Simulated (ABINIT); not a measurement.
**Mg2Si (Fm-3m): G0W0 with ABINIT, start to end**

Wanted: ground state, empty states, screening and self-energy for Mg2Si (Fm-3m).

Main program and level: ABINIT 10.8.3; PBE and many-body steps on it, plane waves.

## (1) Starting point

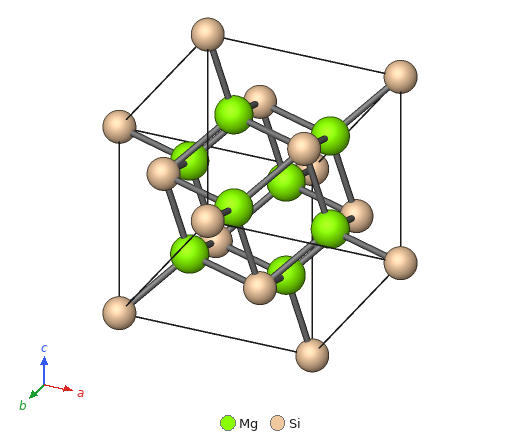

The starting structure, seen from a free direction (magnesium green, silicon light orange). This picture shows the conventional cell, with its axes. Some periodic images of atoms are drawn too.

The cell and positions come from the Crystallography Open Database and are kept as given unless a step says otherwise.

## (2) Ground state

This step: ABINIT 10.8.3; DFT, PBE, plane waves, norm-conserving pseudopotentials.

The ground-state density comes first.

Input file run.abi:

```
acell 3*1.0 Angstrom
rprim 
  -0.000000000000 3.175000000000 3.175000000000
  3.175000000000 -0.000000000000 3.175000000000
  3.175000000000 3.175000000000 -0.000000000000
ntypat 2
znucl 12 14
natom 3
typat 1 1 2
xred 
  0.250000000000 0.250000000000 0.250000000000
  0.750000000000 0.750000000000 0.750000000000
  0.000000000000 0.000000000000 0.000000000000
pp_dirpath "pseudos"
pseudos "Mg.upf, Si.upf"
ecut 38
ngkpt 6 6 6
nshiftk 1
shiftk 0 0 0
kptopt 1
chksymbreak 0
nband 17
occopt 1
tolvrs 1e-10
nstep 60
prtwf 0
optforces 0
optstress 0
indata_prefix "in"
outdata_prefix "out"
tmpdata_prefix "tmp"
```

The run is started by

```
OMP_NUM_THREADS=1 mpirun -n 4 abinit run.abi > log
```

Numbers of over 12 decimals in the logs are rounded to 6 here.

The program printed:

```text
.Version 10.8.3 of ABINIT. v10.8.2 released Aug 2026.

 Symmetries : space group Fm -3 m (#225); Bravais cF (face-center cubic)
================================================================================
 Values of the parameters that define the memory need of the present run
     intxc =       0    ionmov =       0      iscf =       7    lmnmax =       6
     lnmax =       6     mgfft =      48  mpssoang =       3    mqgrid =    3001
     natom =       3  nloc_mem =       1    nspden =       1   nspinor =       1
    nsppol =       1      nsym =      48    n1xccc =    2501    ntypat =       2
    occopt =       1   xclevel =       2
-    mband =          17        mffmem =           1         mkmem =           4
       mpw =        4852          nfft =      110592          nkpt =          16
================================================================================
  Rough estimation (10% accuracy) of disk space for files :
================================================================================

--------------------------------------------------------------------------------
------------- Echo of variables that govern the present computation ------------
--------------------------------------------------------------------------------
 -outvars: echo values of preprocessed input variables --------
            acell      1.8897261259E+00  1.8897261259E+00  1.8897261259E+00 Bohr

      chksymbreak           0
             ecut      3.80000000E+01 Hartree
-          fftalg         312

              ixc     -101130
              kpt      0.00000000E+00  0.00000000E+00  0.00000000E+00
                       1.66666667E-01  0.00000000E+00  0.00000000E+00
                       3.33333333E-01  0.00000000E+00  0.00000000E+00
                       5.00000000E-01  0.00000000E+00  0.00000000E+00
                       1.66666667E-01  1.66666667E-01  0.00000000E+00
                       3.33333333E-01  1.66666667E-01  0.00000000E+00
                       5.00000000E-01  1.66666667E-01  0.00000000E+00
                      -3.33333333E-01  1.66666667E-01  0.00000000E+00
                      -1.66666667E-01  1.66666667E-01  0.00000000E+00
   [... 5 further rows ...]
                      -3.33333333E-01  3.33333333E-01  1.66666667E-01
                      -3.33333333E-01  5.00000000E-01  1.66666667E-01
         kptrlatt        6    0    0      0    6    0      0    0    6
          kptrlen      5.09106738E+01
P           mkmem           4
            natom           3
            nband          17
            ngfft          48      48      48
             nkpt          16
            nstep          60
             nsym          48
           ntypat           2
              occ      2.000000  2.000000  2.000000  2.000000  2.000000  2.000000
                       2.000000  2.000000  2.000000  2.000000  2.000000  2.000000
                       0.000000  0.000000  0.000000  0.000000  0.000000
        optforces           0
        optstress           0
            prtwf           0
            rprim     -0.0000000000E+00  3.1750000000E+00  3.1750000000E+00
[...]
spgroup         225

           tolvrs      1.00000000E-10

             xred      2.5000000000E-01  2.5000000000E-01  2.5000000000E-01
[...]
znucl       12.00000   14.00000

================================================================================

 chkinp: Checking input parameters for consistency.

================================================================================
== DATASET  1 ==================================================================
-   mpi_nproc: 4, omp_nthreads: 1 (-1 if OMP is not activated)

--- !DatasetInfo
iteration_state: {dtset: 1, }
dimensions: {natom: 3, nkpt: 16, mband: 17, nsppol: 1, nspinor: 1, nspden: 1, mpw: 4852, }
cutoff_energies: {ecut:  38.0, pawecutdg:  -1.0, }
electrons: {nelect:   2.40000000E+01, charge:   0.00000000E+00, occopt:   1.00000000E+00, tsmear:   1.00000000E-02, }

 Real(R)+Recip(G) space primitive vectors, cartesian coordinates (Bohr,Bohr^-1):
 R(1)=  0.0000000  5.9998804  5.9998804  G(1)= -0.0833350  0.0833350  0.0833350
 R(2)=  5.9998804  0.0000000  5.9998804  G(2)=  0.0833350 -0.0833350  0.0833350
 R(3)=  5.9998804  5.9998804  0.0000000  G(3)=  0.0833350  0.0833350 -0.0833350
 Unit cell volume ucvol=  4.3197418E+02 bohr^3
 Angles (23,13,12)=  6.00000000E+01  6.00000000E+01  6.00000000E+01 degrees

 getcut: wavevector=  0.0000  0.0000  0.0000  ngfft=  48  48  48
         ecut(hartree)=     38.000   => boxcut(ratio)=   2.03858

--- Pseudopotential description ------------------------------------------------
- Mg Generated using ONCVPSP code by D. R. Hamann
- 12.00000  10.00000  171031                  znucl, zion, pspdat
12 -101130 1 -1 1510                          pspcod,pspxc,lmax,lloc,mmax
     nproj     2     2     0
  pspatm : epsatm=    9.22893308
         --- l  ekb(1:nproj) -->
[...]
pspatm: atomic psp has been read  and splines computed

- Si Generated using ONCVPSP code by D. R. Hamann
- 14.00000   4.00000  171031                  znucl, zion, pspdat
12 -101130 2 -1 1510                          pspcod,pspxc,lmax,lloc,mmax
     nproj     2     2     2
  pspatm : epsatm=    9.34321561
         --- l  ekb(1:nproj) -->
[...]
pspatm: atomic psp has been read  and splines computed

   6.67225963E+02                                ecore*ucvol(ha*bohr**3)
--------------------------------------------------------------------------------

_setup2: Arith. and geom. avg. npw (full set) are    4834.755    4834.745

================================================================================

--- !BeginCycle
iteration_state: {dtset: 1, }
solver: {iscf: 7, nstep: 60, nline: 4, wfoptalg: 0, }
tolerances: {tolvrs: 1.00E-10, }

     iter   Etot(hartree)      deltaE(h)  residm     vres2
 ETOT  1  -122.95561708975    -1.230E+02 2.446E-01 2.192E+02
 ETOT  2  -123.03980358774    -8.419E-02 4.649E-03 2.455E+00
 ETOT  3  -123.04006110809    -2.575E-04 9.601E-04 7.374E-02
 ETOT  4  -123.04006924573    -8.138E-06 4.068E-04 6.448E-03
 ETOT  5  -123.04007080526    -1.560E-06 9.430E-05 3.578E-04
 ETOT  6  -123.04007083043    -2.517E-08 1.900E-04 2.464E-05
 ETOT  7  -123.04007083137    -9.430E-10 2.941E-05 7.412E-07
 ETOT  8  -123.04007083139    -2.110E-11 5.923E-05 6.525E-09
 ETOT  9  -123.04007083140    -5.130E-12 8.535E-06 5.730E-11

 At SCF step    9       vres2   =  5.73E-11 < tolvrs=  1.00E-10 =>converged.

--- !ResultsGS
iteration_state: {dtset: 1, }
comment   : Summary of ground state results
lattice_vectors:
- [ -0.0000000,   5.9998804,   5.9998804, ]
- [  5.9998804,  -0.0000000,   5.9998804, ]
- [  5.9998804,   5.9998804,  -0.0000000, ]
lattice_lengths: [   8.48511,    8.48511,    8.48511, ]
lattice_angles: [ 60.000,  60.000,  60.000, ] # degrees, (23, 13, 12)
lattice_volume:   4.3197418E+02
convergence: {deltae: -5.130E-12, res2:  5.730E-11, residm:  8.535E-06, diffor:  0.000E+00, }
etotal    :  -1.23040071E+02
entropy   :   0.00000000E+00
fermie    :   1.51128634E-01
cartesian_stress_tensor: null
pressure_GPa: null
xred      :
- [  2.5000E-01,   2.5000E-01,   2.5000E-01, Mg]
- [  7.5000E-01,   7.5000E-01,   7.5000E-01, Mg]
- [  0.0000E+00,   0.0000E+00,   0.0000E+00, Si]
cartesian_forces: null
force_length_stats: {min: null, max: null, mean: null, }

 Integrated electronic density in atomic spheres:
 ------------------------------------------------
 Atom  Sphere_radius  Integrated_density
[...]
2        2.00000          8.29903553
    3        2.00000          1.73912541
================================================================================

 ----iterations are completed or convergence reached----

 Mean square residual over all n,k,spin=   80.745E-09; max=  85.352E-07
 reduced coordinates (array xred) for    3 atoms
       0.250000000000      0.250000000000      0.250000000000
       0.750000000000      0.750000000000      0.750000000000
       0.000000000000      0.000000000000      0.000000000000
 rms dE/dt=  0.0000E+00; max dE/dt=  0.0000E+00; dE/dt below (all hartree)
    1       0.000000000000      0.000000000000      0.000000000000
    2       0.000000000000      0.000000000000      0.000000000000
    3       0.000000000000      0.000000000000      0.000000000000

 cartesian coordinates (angstrom) at end:
    1      1.587500     1.587500     1.587500
    2      4.762500     4.762500     4.762500
    3      0.000000     0.000000     0.000000
 length scales=  1.889726125908  1.889726125908  1.889726125908 bohr
              =  1.000000000000  1.000000000000  1.000000000000 angstroms
 prteigrs : about to open file out_EIG
 Fermi (or HOMO) energy (hartree) =   0.15113   Average Vxc (hartree)=  -0.32806
 Eigenvalues (hartree) for nkpt=  16  k points:
 kpt#   1, nband= 17, wtk=  0.00463, kpt=  0.0000  0.0000  0.0000 (reduced coord)
  -2.64100   -2.64089   -1.42005   -1.42005   -1.42005   -1.41952   -1.41952   -1.41952
  -0.18403    0.15113    0.15113    0.15113    0.21953    0.24535    0.24535    0.24535
   0.35959
 prteigrs : prtvol=0 or 1, do not print more k-points.

--- !EnergyTerms
iteration_state     : {dtset: 1, }
comment             : Components of total free energy in Hartree
kinetic             :  6.94273588482944E+01
hartree             :  4.62183647429203E+01
xc                  : -1.74090552035716E+01
Ewald energy        : -5.56922155105873E+01
psp_core            :  1.54459686978401E+00
local_psp           : -1.31589280604724E+02
non_local_psp       : -3.55398399735147E+01
total_energy        : -1.23040070831399E+02
total_energy_eV     : -3.34809089112606E+03
band_energy         : -2.74835027617160E+01

== END DATASET(S) ==============================================================
================================================================================

 -outvars: echo values of variables after computation  --------
           etotal     -1.2304007083E+02
            nband          17
             nkpt          16
          spgroup         225
 [... the other variables as echoed above ...]

 Calculation completed.
```

The job ended after 11 s (4 MPI ranks of Arm Neoverse V1, shared host; peak memory 0.34 GiB).

Numbers from this step:

* total energy: -3348.0909 eV
* gap: 0.2027 eV
* k of the valence top: 0, 0, 0
* k of the conduction bottom: 0.5, 0.5, 0
* least direct gap: 1.861 eV

The gap is indirect, with the least direct gap 1.66 eV higher.

## (3) Bands along the symmetry lines

Levels along a band path, at the cheap level, show where the edges lie and whether the meshes to come will hold them.

Input file run.abi:

```
acell 3*1.0 Angstrom
rprim 
  -0.000000000000 3.175000000000 3.175000000000
  3.175000000000 -0.000000000000 3.175000000000
  3.175000000000 3.175000000000 -0.000000000000
ntypat 2
znucl 12 14
natom 3
typat 1 1 2
xred 
  0.250000000000 0.250000000000 0.250000000000
  0.750000000000 0.750000000000 0.750000000000
  0.000000000000 0.000000000000 0.000000000000
pp_dirpath "pseudos"
pseudos "Mg.upf, Si.upf"
ecut 38
iscf -2
irdden 1
kptopt 0
nkpt 50
kpt 
  0.00000000 0.00000000 0.00000000
  0.06250000 0.00000000 0.06250000
  0.12500000 0.00000000 0.12500000
  0.18750000 0.00000000 0.18750000
  0.25000000 0.00000000 0.25000000
  0.31250000 0.00000000 0.31250000
  0.37500000 0.00000000 0.37500000
  0.43750000 0.00000000 0.43750000
  0.50000000 0.00000000 0.50000000
  0.51562500 0.03125000 0.51562500
  0.53125000 0.06250000 0.53125000
  0.54687500 0.09375000 0.54687500
  0.56250000 0.12500000 0.56250000
  0.57812500 0.15625000 0.57812500
  0.59375000 0.18750000 0.59375000
  0.60937500 0.21875000 0.60937500
  0.62500000 0.25000000 0.62500000
  0.37500000 0.37500000 0.75000000
  0.32812500 0.32812500 0.65625000
  0.28125000 0.28125000 0.56250000
  0.23437500 0.23437500 0.46875000
  0.18750000 0.18750000 0.37500000
  0.14062500 0.14062500 0.28125000
  0.09375000 0.09375000 0.18750000
  0.04687500 0.04687500 0.09375000
  0.00000000 0.00000000 0.00000000
  0.06250000 0.06250000 0.06250000
  0.12500000 0.12500000 0.12500000
  0.18750000 0.18750000 0.18750000
  0.25000000 0.25000000 0.25000000
  0.31250000 0.31250000 0.31250000
  0.37500000 0.37500000 0.37500000
  0.43750000 0.43750000 0.43750000
  0.50000000 0.50000000 0.50000000
  0.50000000 0.46875000 0.53125000
  0.50000000 0.43750000 0.56250000
  0.50000000 0.40625000 0.59375000
  0.50000000 0.37500000 0.62500000
  0.50000000 0.34375000 0.65625000
  0.50000000 0.31250000 0.68750000
  0.50000000 0.28125000 0.71875000
  0.50000000 0.25000000 0.75000000
  0.50000000 0.21875000 0.71875000
  0.50000000 0.18750000 0.68750000
  0.50000000 0.15625000 0.65625000
  0.50000000 0.12500000 0.62500000
  0.50000000 0.09375000 0.59375000
  0.50000000 0.06250000 0.56250000
  0.50000000 0.03125000 0.53125000
  0.50000000 0.00000000 0.50000000
istwfk *1
nband 22
nbdbuf 5
tolwfr 1e-07
nstep 50
prtwf 0
prtvol 0
indata_prefix "in"
outdata_prefix "out"
tmpdata_prefix "tmp"
```

The program printed:

```text
.Version 10.8.3 of ABINIT. v10.8.2 released Aug 2026.

 Symmetries : space group Fm -3 m (#225); Bravais cF (face-center cubic)
[... echo of the input left out ...]
== DATASET  1 ==================================================================
-   mpi_nproc: 4, omp_nthreads: 1 (-1 if OMP is not activated)

--- !DatasetInfo
iteration_state: {dtset: 1, }
dimensions: {natom: 3, nkpt: 50, mband: 22, nsppol: 1, nspinor: 1, nspden: 1, mpw: 4909, }
cutoff_energies: {ecut:  38.0, pawecutdg:  -1.0, }
electrons: {nelect:   2.40000000E+01, charge:   0.00000000E+00, occopt:   1.00000000E+00, tsmear:   1.00000000E-02, }

 Real(R)+Recip(G) space primitive vectors, cartesian coordinates (Bohr,Bohr^-1):
 R(1)=  0.0000000  5.9998804  5.9998804  G(1)= -0.0833350  0.0833350  0.0833350
 R(2)=  5.9998804  0.0000000  5.9998804  G(2)=  0.0833350 -0.0833350  0.0833350
 R(3)=  5.9998804  5.9998804  0.0000000  G(3)=  0.0833350  0.0833350 -0.0833350
 Unit cell volume ucvol=  4.3197418E+02 bohr^3
 Angles (23,13,12)=  6.00000000E+01  6.00000000E+01  6.00000000E+01 degrees

 getcut: wavevector=  0.0000  0.0000  0.0000  ngfft=  48  48  48
         ecut(hartree)=     38.000   => boxcut(ratio)=   2.03858

--- Pseudopotential description ------------------------------------------------
- Mg Generated using ONCVPSP code by D. R. Hamann
- 12.00000  10.00000  171031                  znucl, zion, pspdat
12 -101130 1 -1 1510                          pspcod,pspxc,lmax,lloc,mmax
     nproj     2     2     0
  pspatm : epsatm=    9.22893308
         --- l  ekb(1:nproj) -->
             0    2.250005   -0.808630
             1   -6.469357   -2.503313
 pspatm: atomic psp has been read  and splines computed

- Si Generated using ONCVPSP code by D. R. Hamann
- 14.00000   4.00000  171031                  znucl, zion, pspdat
12 -101130 2 -1 1510                          pspcod,pspxc,lmax,lloc,mmax
     nproj     2     2     2
  pspatm : epsatm=    9.34321561
         --- l  ekb(1:nproj) -->
             0    5.168965    0.829883
[...]
pspatm: atomic psp has been read  and splines computed

--------------------------------------------------------------------------------

================================================================================
 prteigrs : about to open file out_EIG
 Non-SCF case, kpt    1 (  0.00000  0.00000  0.00000), residuals and eigenvalues=
  1.58E-08  2.35E-08  1.25E-08  2.96E-08  5.42E-08  1.30E-08  1.71E-08  8.31E-08
  1.72E-08  2.31E-08  3.87E-08  9.24E-08  2.17E-08  3.21E-08  5.11E-08  7.43E-08
  9.19E-09  2.16E-08  4.91E-08  4.15E-08  7.48E-08  2.56E-07
 -2.6410E+00 -2.6409E+00 -1.4200E+00 -1.4200E+00 -1.4200E+00 -1.4195E+00
 -1.4195E+00 -1.4195E+00 -1.8403E-01  1.5113E-01  1.5113E-01  1.5113E-01
[...]
3.8913E-01  4.1955E-01  4.1955E-01  4.1955E-01
 Non-SCF case, kpt    2 (  0.06250  0.00000  0.06250), residuals and eigenvalues=
[...]
3.9816E-01  4.2283E-01  4.2283E-01  4.3870E-01
 Non-SCF case, kpt    3 (  0.12500  0.00000  0.12500), residuals and eigenvalues=
[...]
4.2192E-01  4.3281E-01  4.3281E-01  4.6657E-01
[...]
Non-SCF case, kpt   49 (  0.50000  0.03125  0.53125), residuals and eigenvalues=
[...]
Non-SCF case, kpt   50 (  0.50000  0.00000  0.50000), residuals and eigenvalues=
[...]
--- !ResultsGS
iteration_state: {dtset: 1, }
comment   : Summary of ground state results
lattice_vectors:
- [ -0.0000000,   5.9998804,   5.9998804, ]
- [  5.9998804,  -0.0000000,   5.9998804, ]
- [  5.9998804,   5.9998804,  -0.0000000, ]
lattice_lengths: [   8.48511,    8.48511,    8.48511, ]
lattice_angles: [ 60.000,  60.000,  60.000, ] # degrees, (23, 13, 12)
lattice_volume:   4.3197418E+02
convergence: {deltae:  0.000E+00, res2:  0.000E+00, residm:  9.987E-08, diffor:  0.000E+00, }
etotal    :  -1.23040071E+02
entropy   :   0.00000000E+00
fermie    :   1.51128634E-01
cartesian_stress_tensor: null
pressure_GPa: null
xred      :
- [  2.5000E-01,   2.5000E-01,   2.5000E-01, Mg]
- [  7.5000E-01,   7.5000E-01,   7.5000E-01, Mg]
- [  0.0000E+00,   0.0000E+00,   0.0000E+00, Si]
cartesian_forces: null
force_length_stats: {min: null, max: null, mean: null, }

 Integrated electronic density in atomic spheres:
 ------------------------------------------------
 Atom  Sphere_radius  Integrated_density
[...]
================================================================================

 ----iterations are completed or convergence reached----

 Mean square residual over all n,k,spin=   37.563E-09; max=  99.869E-09
 reduced coordinates (array xred) for    3 atoms
[...]
0.750000000000      0.750000000000      0.750000000000
       0.000000000000      0.000000000000      0.000000000000

 cartesian coordinates (angstrom) at end:
[...]
2      4.762500     4.762500     4.762500
    3      0.000000     0.000000     0.000000
 length scales=  1.889726125908  1.889726125908  1.889726125908 bohr
              =  1.000000000000  1.000000000000  1.000000000000 angstroms
 prteigrs : about to open file out_EIG
 Eigenvalues (hartree) for nkpt=  50  k points:
 kpt#   1, nband= 22, wtk=  1.00000, kpt=  0.0000  0.0000  0.0000 (reduced coord)
[...]
kpt#   2, nband= 22, wtk=  1.00000, kpt=  0.0625  0.0000  0.0625 (reduced coord)
[...]
kpt#   3, nband= 22, wtk=  1.00000, kpt=  0.1250  0.0000  0.1250 (reduced coord)
[...]
kpt#  49, nband= 22, wtk=  1.00000, kpt=  0.5000  0.0313  0.5313 (reduced coord)
[...]
0.44354    0.46027    0.47994    0.50057    0.50278    0.55463
 kpt#  50, nband= 22, wtk=  1.00000, kpt=  0.5000  0.0000  0.5000 (reduced coord)
  -2.64096   -2.64092   -1.42018   -1.42010   -1.42010   -1.41945   -1.41945   -1.41940
  -0.11089   -0.01199    0.07956    0.07956    0.15858    0.16609    0.44282    0.44282
   0.46018    0.46018    0.47537    0.48861    0.49673    0.55053

== END DATASET(S) ==============================================================
================================================================================

 -outvars: echo values of variables after computation  --------
            nband          22
             nkpt          50
          spgroup         225
 [... the other variables as echoed above ...]

 Calculation completed.
```

Wall time 16 s (4 MPI ranks); peak memory 0.34 GiB.

This step gave:

```yaml
gap: 0.2027 eV
k_of_the_valence_top: 0, 0, 0
k_of_the_conduction_bottom: 0.5, 0, 0.5
least_direct_gap: 1.861 eV
```

The gap is 0.203 eV, as in the run before at this level.

The electronic bands at the labelled points (eV, zero at the top of the highest filled band):

| point | band 9 | band 10 | band 11 | band 12 | band 13 | band 14 | band 15 | band 16 |
| --- | --- | --- | --- | --- | --- | --- | --- | --- |
| Γ | -9.12 | 0.00 | 0.00 | 0.00 | 1.86 | 2.56 | 2.56 | 2.56 |
| X | -7.13 | -4.44 | -1.95 | -1.95 | 0.20 | 0.41 | 7.94 | 7.94 |
| U | -7.15 | -4.01 | -3.44 | -1.63 | 0.70 | 2.98 | 5.86 | 6.08 |
| jump to K | -7.15 | -4.01 | -3.44 | -1.63 | 0.70 | 2.98 | 5.86 | 6.08 |
| Γ | -9.12 | 0.00 | 0.00 | 0.00 | 1.86 | 2.56 | 2.56 | 2.56 |
| L | -7.69 | -4.76 | -0.70 | -0.70 | 1.25 | 2.55 | 2.55 | 5.01 |
| W | -7.08 | -3.60 | -3.60 | -2.66 | 2.67 | 3.57 | 3.57 | 3.90 |
| X | -7.13 | -4.44 | -1.95 | -1.95 | 0.20 | 0.41 | 7.94 | 7.94 |

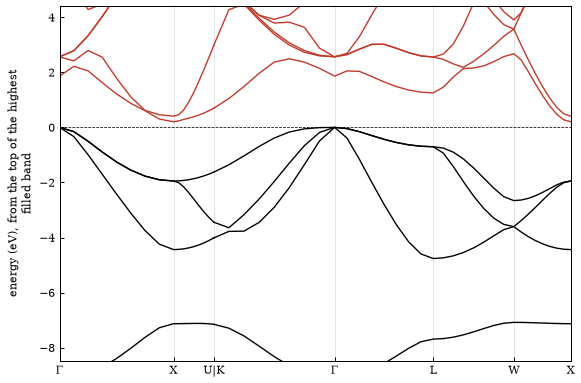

Electronic bands along the path; lines of filled and empty bands in two colours.

[end of part 1 of 2]

[Paths, hosts, dates, memory and timing lines, banners, echoed tables and standing remarks are left out of the program output.]

[Logs are printed without paths, hosts, clocks, repeated set-up lines and the standing remarks that a program may print on its own settings, such as how far it seeks lower states.]

[Runs of the session that timed out or met a known fault of the program may be left out.]

[Hosts, paths, dates, database ids (printed as entryN), source tags and the programs' standing remarks are cut or masked in the printed files.]

[G0W0 gaps are taken among the corrected bands and points alone; a level outside them can change the order at an edge.]

[Where the unnamed code stands beside ABINIT at settings called matched, ABINIT's density can come from a denser mesh and the files from another edition; pairs whose starting gaps differed by over 0.03 eV were left out, so agreement reads better than it is.]
